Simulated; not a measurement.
# KTaO₃: reflectivity and absorption

KTaO₃ in the cubic space group Pm3̄m, a = 3.988 Å. The response was computed with PBEsol and spin–orbit coupling, from independent transitions between the bands, on a mesh of 8 × 8 × 8 k-points with the bands interpolated in between, with Gaussian lines of 0.17 eV full width. The curves follow from the dielectric function.

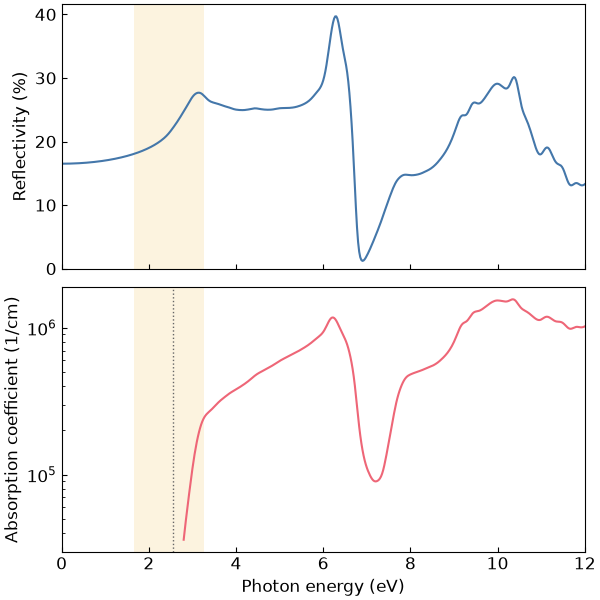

At normal incidence a surface in air reflects 19.0 % of light of 2.0 eV. In the range shown reflectivity peaks at 6.3 eV with 40 %. The dotted line marks the smallest vertical gap, 2.54 eV. The absorption curve is drawn from 2.8 eV on, since nearer the gap the width of the lines shapes it. At 4.0 eV the coefficient is 380000 per cm, so the intensity falls to 1/e within 26.3 nm. Visible light is shaded.

Excitons are missing, so measured absorption is stronger near its onset. Local fields are left out too. The smallest gap of all, 1.99 eV, is indirect; the weak absorption that sets in there needs phonons and is missing here. PBEsol as a rule gives too small gaps, so direct absorption probably starts at a higher energy in the real crystal.

The run (SCF, optical response and bands, PBEsol, spin-orbit, KTaO3, 5 atoms, k-mesh 6×6×6, cutoff 420 eV, dense mesh 8×8×8) took 70 s on 4 threads of Intel Xeon Platinum 8259CL at 2.50GHz (Skylake/Cascade Lake), shared host.
